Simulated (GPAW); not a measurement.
# Angle-resolved view of the (100) face of bcc Li (8-atom slab), part 2 of 3

Aim: the bands that angle-resolved photoemission would see on the (100) face of bcc Li (8-atom slab), and the vacuum level.

GPAW 26.7.0; DFT, PBEsol, PAW datasets of GPAW, plane waves, scalar-relativistic.

So far: The starting structure; Relaxing the atoms.

**2. Relaxing the atoms (continued)**

Relaxation path:

```csv
step,energy less that of the first step (eV),largest force (eV/Å)
1,0.0000,0.0699
2,-0.0002,0.0683
3,-0.0034,0.0287
```

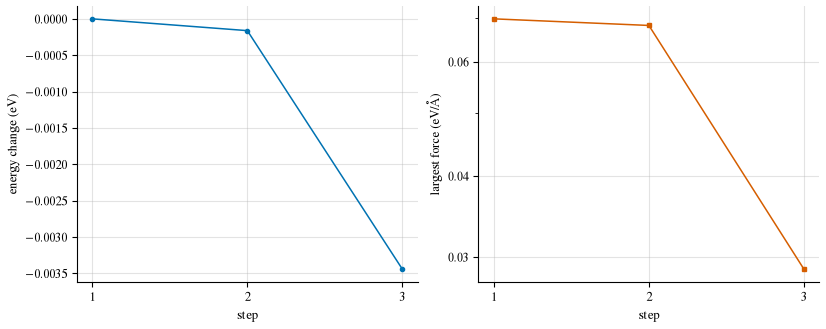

Energy and largest force along the relaxation.

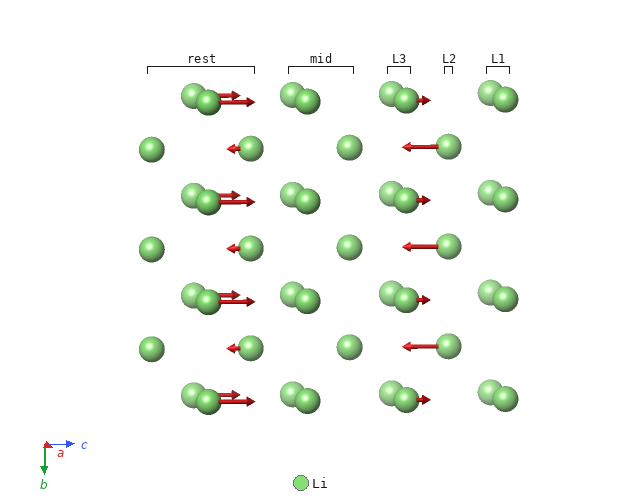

Displacements in the relaxation, exaggerated; the longest in the cell stands for 0.04 Å. 1×3×1 cells are drawn. Some periodic images of atoms are drawn too.

The atoms that moved most (Å):

```csv
atom,dx,dy,dz,length
Li2,0.000,0.000,-0.039,0.039
Li7,0.000,0.000,0.039,0.039
Li6,0.000,0.000,-0.015,0.015
Li3,0.000,0.000,0.015,0.015
```

The relaxed structure:

```
Li
1.0
     3.50930    0.00000    0.00000
     0.00000    3.50930    0.00000
     0.00000    0.00000   25.28255
Li
8
Direct
  0.00000 0.00000 0.74283
  0.50000 0.50000 0.67196
  0.00000 0.00000 0.60470
  0.50000 0.50000 0.53470
  0.00000 0.00000 0.46530
  0.50000 0.50000 0.39530
  0.00000 0.00000 0.32804
  0.50000 0.50000 0.25717
```

This step gave:

```
free energy               : -15.00 eV
Fermi energy              : -1.106 eV
work function, upper face : 2.992 eV
work function, lower face : 2.992 eV
```

The relaxation ends 0.4 meV an atom lower, with a reported largest force of 0.029 eV/Å.

**3. Bands by layer**

The main run: bands along the zone's path, each state's share in the top and middle regions, the DOS and the planar potential.

run.py reads:

```python
import json
import numpy as np
from ase import Atoms
from ase.parallel import paropen
from gpaw import GPAW, PW, FermiDirac, Mixer, MixerDif, setup_paths

setup_paths.insert(0, '.')
atoms = Atoms(['Li', 'Li', 'Li', 'Li', 'Li', 'Li', 'Li', 'Li'],
              cell=[[3.5093, 0.0, 0.0], [0.0, 3.5093, 0.0], [0.0, 0.0, 25.28255]],
              scaled_positions=[[1.0, 1.0, 0.742827], [0.5, 0.5, 0.671965], [1.0, 1.0, 0.604701], [0.5, 0.5, 0.534701], [1.0, 1.0, 0.465299], [0.5, 0.5, 0.395299], [1.0, 1.0, 0.328035], [0.5, 0.5, 0.257173]],
              pbc=(True, True, True))
params = dict(mode=PW(500),
              xc='PBEsol',
              kpts={'size': (10, 10, 1), 'gamma': True},
              occupations=FermiDirac(0.05),
              nbands=-12,
              maxiter=200,
              txt='gs.txt',
              mixer=Mixer(0.05, 8, 80))
atoms.calc = calc = GPAW(**params)
atoms.get_potential_energy()
ef = calc.get_fermi_level()
nk, ns = len(calc.get_ibz_k_points()), calc.get_number_of_spins()
out = dict(free=atoms.get_potential_energy(force_consistent=True), ef=ef, nel=calc.get_number_of_electrons(), cell=atoms.cell[:], frac=atoms.get_scaled_positions(wrap=False),
           eig=[[calc.get_eigenvalues(k, s) for k in range(nk)] for s in range(ns)], forces=atoms.get_forces(apply_constraint=False))
out['v'] = calc.get_electrostatic_potential().mean(axis=(0, 1))
out['site_potential'] = calc.get_atomic_electrostatic_potentials()
dos = calc.dos(shift_fermi_level=False)
e = ef + np.arange(-30, 12, 0.05)
out['e'], out['dos'] = e - ef, dos.raw_dos(e, width=0.15)
kpts = [[0.5, 0.5, 0.0], [0.475, 0.475, 0.0], [0.45, 0.45, 0.0], [0.425, 0.425, 0.0], ..., [0.5, 0.464286, 0.0]]  # list cut here
bands = calc.fixed_density(kpts=kpts, symmetry='off', txt='bands.txt', convergence={'bands': -3})
out['band_e'] = [[bands.get_eigenvalues(k, s) for k in range(len(kpts))] for s in range(ns)]
bands.write('bands.gpw', mode='all')
with paropen('out.json', 'w') as f:
    json.dump(out, f, default=lambda a: a.tolist())
```

The run is started by

```sh
$ gpaw-setup -f PBEsol Li > setup.log
$ OMP_NUM_THREADS=1 mpirun -n 4 gpaw python run.py > run.log
```

The program printed:

```text
__  _  _
 | _ |_)|_||  |
 |__||  | ||/\| - 26.7.0

units:  Angstrom and eV
cores:  4
OpenMP: True

Versions:

Paths:

Git-hashes:

OMP_NUM_THREADS: 1

Environment variables:
  GPAW_CPUPY:          False
  GPAW_DEBUG:          False
  GPAW_MPI_BACKEND:    cgpaw
  GPAW_MPI_OPTIONS:    None
  GPAW_NO_C_EXTENSION: False
  GPAW_NO_GPU_MPI:     False
  GPAW_TRACE:          False
  GPAW_USE_GPUS:       False

Input parameters:
  mode=PW(ecut=500.0),
  kpts=MonkhorstPack(size=(10, 10, 1), gamma=True),
  maxiter=200,
  mixer=Pulay(name='pulay', nmaxold=8, beta=0.05, weight=80, sigma=0.015, g_ss=None),
  nbands=-12,
  occupations=Occupations(name='fermi-dirac', width=0.05, fixmagmom=False),
  xc=XC(name='PBEsol')

Diagonalizing LCAO Hamiltonian
Converting LCAO to pw mode
   .--------.
  /|        |
 * |        |
 | |        |
 | |        |
 | |        |
 | |        |
 | |        |
 | |        |
 | |        |
 Li|        |
 | |  Li    |
 | |        |
 | |        |
 Li|        |
 | |  Li    |
 | |        |
 | |        |
 | |        |
 Li|        |
 | |  Li    |
 | |        |
 | |        |
 Li|        |
 | |  Li    |
 | |        |
 | |        |
 | |        |
 | |        |
 | |        |
 | |        |
 | .--------.
 |/        /
 *--------*

Atoms  # Å, Bohr magnetons
|   | symbol |        x |        y |         z |    initial magnetic moments |
|---|--------|----------|----------|-----------|-----------------------------|
| 0 |     Li | 3.509300 | 3.509300 | 18.780561 | ( 0.0000,  0.0000,  0.0000) |
| 1 |     Li | 1.754650 | 1.754650 | 16.988989 | ( 0.0000,  0.0000,  0.0000) |
| 2 |     Li | 3.509300 | 3.509300 | 15.288383 | ( 0.0000,  0.0000,  0.0000) |
| 3 |     Li | 1.754650 | 1.754650 | 13.518605 | ( 0.0000,  0.0000,  0.0000) |
| 4 |     Li | 3.509300 | 3.509300 | 11.763945 | ( 0.0000,  0.0000,  0.0000) |
| 5 |     Li | 1.754650 | 1.754650 |  9.994167 | ( 0.0000,  0.0000,  0.0000) |
| 6 |     Li | 3.509300 | 3.509300 |  8.293561 | ( 0.0000,  0.0000,  0.0000) |
| 7 |     Li | 1.754650 | 1.754650 |  6.501989 | ( 0.0000,  0.0000,  0.0000) |

Unit cell  # Å
| periodic |        x |        y |         z |   lengths |    angles |
|----------|----------|----------|-----------|-----------|-----------|
|      yes | 3.509300 | 0.000000 |  0.000000 |  3.509300 | 90.000000 |
|      yes | 0.000000 | 3.509300 |  0.000000 |  3.509300 | 90.000000 |
|      yes | 0.000000 | 0.000000 | 25.282550 | 25.282550 | 90.000000 |

Number of symmetries: 8
Symmetry operations  # r_c * U_cc + t_c -> r_c
|   | kind |            matrix            |
|---|------|------------------------------|
| 0 |  E   |  1, 0, 0,  0, 1, 0,  0, 0, 1 |
| 1 |  σ   |  1, 0, 0,  0,-1, 0,  0, 0, 1 |
| 2 |  σ   |  0, 1, 0,  1, 0, 0,  0, 0, 1 |
| 3 |  C4  |  0, 1, 0, -1, 0, 0,  0, 0, 1 |
| 4 |  C4  |  0,-1, 0,  1, 0, 0,  0, 0, 1 |
| 5 |  σ   |  0,-1, 0, -1, 0, 0,  0, 0, 1 |
| 6 |  σ   | -1, 0, 0,  0, 1, 0,  0, 0, 1 |
| 7 |  C2  | -1, 0, 0,  0,-1, 0,  0, 0, 1 |

BZ-sampling:
  Number of BZ points: 100
  Number of IBZ points: 21

  Monkhorst-Pack size: [10, 10, 1]
  Monkhorst-Pack shift: [0.05, 0.05, 0.0]

K-points  # in reciprocal-cell coordinates
|     |                                coordinates |     weight |
|-----|--------------------------------------------|------------|
|   0 | (  0.00000000,   0.00000000,   0.00000000) | 0.01000000 |
|   1 | (  0.10000000,   0.00000000,   0.00000000) | 0.04000000 |
|   2 | (  0.10000000,   0.10000000,   0.00000000) | 0.04000000 |
|   3 | (  0.20000000,   0.00000000,   0.00000000) | 0.04000000 |
|   4 | (  0.20000000,   0.10000000,   0.00000000) | 0.08000000 |
|   5 | (  0.20000000,   0.20000000,   0.00000000) | 0.04000000 |
|   6 | (  0.30000000,   0.00000000,   0.00000000) | 0.04000000 |
|   7 | (  0.30000000,   0.10000000,   0.00000000) | 0.08000000 |
|   8 | (  0.30000000,   0.20000000,   0.00000000) | 0.08000000 |
|   9 | (  0.30000000,   0.30000000,   0.00000000) | 0.04000000 |
| ... |                                            |            |
|  20 | (  0.50000000,   0.50000000,   0.00000000) | 0.01000000 |

Plane wave coefficients: 7938
Cutoff: 500.0 eV

Spin-components: 1 (collinear spins)
Bands:           16
Projectors:      40
Spin-degeneracy: 2
Datatype:        complex128

  Storage: CPU
  Wave functions: 42_346_752 bytes (10_586_688 per core)
  Projectors: 58_226_784 bytes (14_556_696 per core)

Parallelization:
  kpt:    4
  domain: 1
  band:   1

Density:
  Valence electrons: 8.0
  Components: 1
  Grid points: [ 20  20 135]
  Charge: 0.0  # |e|

Potential:
  Grid points: [ 20  20 135]

species:
  Li:
    name:    Lithium
    Z:       3.0
    valence: 1
    core:    2
    charge:  0.0  # [|e|]
    compensation charges:
      type: gauss
      rc: 0.33  # [Å]
      lmax: 2
    cutoffs:
      filter: 1.91  # [Å]
      core: 2.55  # [Å]
    projectors
    | kind |    occ | energy [eV] | rcut [Å] |
    |------|--------|-------------|----------|
    |   2s |  1.000 |      -2.822 |    1.058 |
    |   2p |  0.000 |      -1.056 |    1.058 |
    |    s |        |      24.389 |    1.058 |
    |    p |        |      26.155 |    1.058 |
    |    d |        |       0.000 |    1.058 |

    Using partial waves for Li as LCAO basis

Reference energy: -1608.286985  # eV

eigensolver:
  PPCG
  Converge bands: occupied
  niter=2

density mixing:
  Pulay-Mixer
  Linear mixing parameters: 0.05
  Old densities: 8
  Fourier metric: weight=80, sigma=0.015

occupation numbers:
  Fermi-Dirac:
    width: 0.0500  # eV

poisson solver:
  ecut: 4000.0  # eV

xc functional:
  name: PBEsol with 2 nearest neighbor stencil

Initialization done in: 1.350 s

convergence criteria:
- Maximum [total energy] change in last 3 cyles: 0.0005 eV / valence electron
- Maximum integral of absolute [dens]ity change: 0.0001 electrons / valence electron
- Maximum integral of absolute [eigenst]ate change: 4e-08 eV^2 / valence electron
maximum number of iterations: 200

SCF iterations
|iter     |     time |      energy | eigst |  dens |
|---------|----------|-------------|-------|-------|
|iter:   1|       0s |  -15.560270 | -0.16 |       |
|iter:   2|       2s |  -15.151900 | -1.41 | -0.66 |
|iter:   3|       3s |  -15.075219 | -2.49 | -0.85 |
|iter:   4|       4s |  -14.950725 | -2.98 | -0.92 |
|iter:   5|       6s |  -14.938537 | -3.18 | -1.17 |
|iter:   6|       7s |  -14.940697 | -3.32 | -1.40 |
|iter:   7|       8s |  -14.965597 | -3.02 | -1.58 |
|iter:   8|      10s |  -14.946265 | -4.10 | -1.36 |
|iter:   9|      11s |  -14.945877 | -5.13 | -1.94 |
|iter:  10|      12s |  -14.944618c| -5.37 | -2.02 |
|iter:  11|      13s |  -14.944611c| -6.58 | -3.00 |
|iter:  12|      15s |  -14.944614c| -7.51c| -3.36 |
|iter:  13|      16s |  -14.944610c| -7.20 | -3.41 |
|iter:  14|      17s |  -14.944610c| -7.85c| -4.14c|

Converged in 14 steps
SCF loop duration: 17.388 s (1.242 s/step)
Energy contributions relative to reference atoms: (reference = -1608.286985)

Energy contributions:
  Kinetic:          11.899125
  Coulomb:         -10.874035
  Zero:              0.000551
  External:          0.000000
  Xc:              -15.951747
  Entropy:          -0.037007
  Spinorbit:         0.000000
  ----------------------------
  Free energy:     -14.963114
  Extrapolated:    -14.944610

dipole moment: (-8.075339, -8.075339, 0.000150)  # |e|*Ang

Fermi level: -1.095
Eigenvalues  # (at kpt = [0.000, 0.000, 0.000])
| band index |      eig [eV] | occ [0-2] |
|------------|---------------|-----------|
|          0 |        -4.505 |     2.000 |
|          1 |        -4.176 |     2.000 |
|          2 |        -3.603 |     2.000 |
|          3 |        -2.840 |     2.000 |
|          4 |        -1.926 |     2.000 |
|          5 |        -1.006 |     0.287 |
|          6 |        -0.073 |     0.000 |
|          7 |         1.072 |     0.000 |
|          8 |         1.611 |     0.000 |
|          9 |         2.824 |     0.000 |
|         10 |         2.841 |     0.000 |
|         11 |         4.306 |     0.000 |
|         12 |         4.306 |     0.000 |
|        ... |               |           |
|         15 |         4.702 |     0.000 |

No gap
No difference between direct/indirect transitions

Forces  # eV/Ang
|       x |       y |        z |
|---------|---------|----------|
| 0.00000 | 0.00000 | -0.02345 |  # Li   0
| 0.00000 | 0.00000 | -0.00391 |  # Li   1
| 0.00000 | 0.00000 | -0.02881 |  # Li   2
| 0.00000 | 0.00000 |  0.02660 |  # Li   3
| 0.00000 | 0.00000 | -0.02660 |  # Li   4
| 0.00000 | 0.00000 |  0.02881 |  # Li   5
| 0.00000 | 0.00000 |  0.00391 |  # Li   6
| 0.00000 | 0.00000 |  0.02345 |  # Li   7

Force computation time: 0.339  # s
```

Elapsed: 39 s, on 4 MPI ranks of Arm Neoverse V1, shared host; 2.6 min of CPU time.

Numbers from this step:

| Quantity | Value |
| --- | --- |
| free energy | -14.96 eV |
| Fermi energy | -1.095 eV |
| work function, upper face | 2.971 eV |
| work function, lower face | 2.971 eV |
| DOS at the Fermi level | 4.436 states/eV/cell |

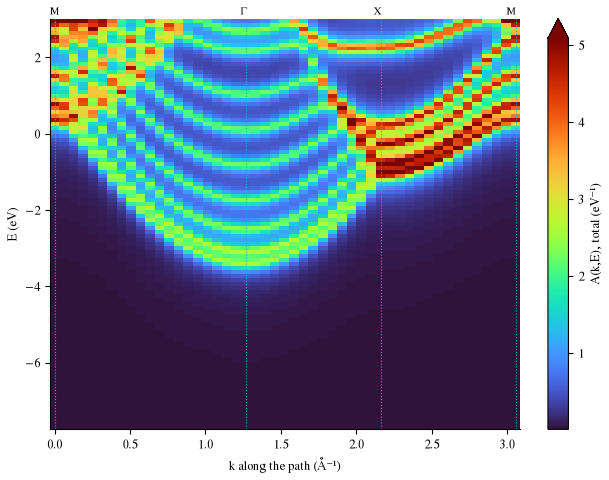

A(k,E), total over k along the path and E. Zero: Fermi level.

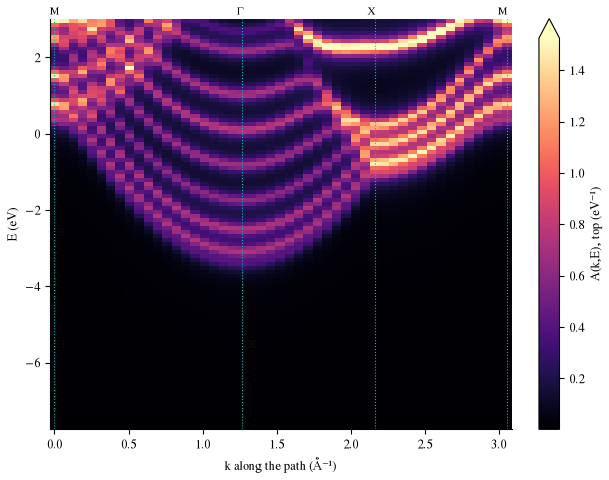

A(k,E), top over k along the path and E. Zero: Fermi level.

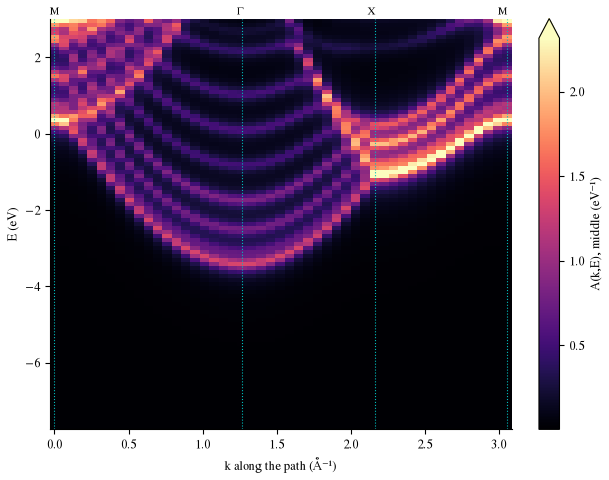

A(k,E), middle over k along the path and E. Zero: Fermi level.

[end of part 2 of 3]

[Logs are printed without paths, hosts, clocks, repeated set-up lines and the standing remarks that a program may print on its own settings, such as how far it seeks lower states.]

[Hosts, paths, dates, database ids (printed as entryN), source tags and the programs' standing remarks are cut or masked in the printed files.]

[Maps of the electrostatic potential energy from the unnamed code leave out the sawtooth potential of an applied field or a dipole correction, so their vacuum need not be flat; work functions include it.]
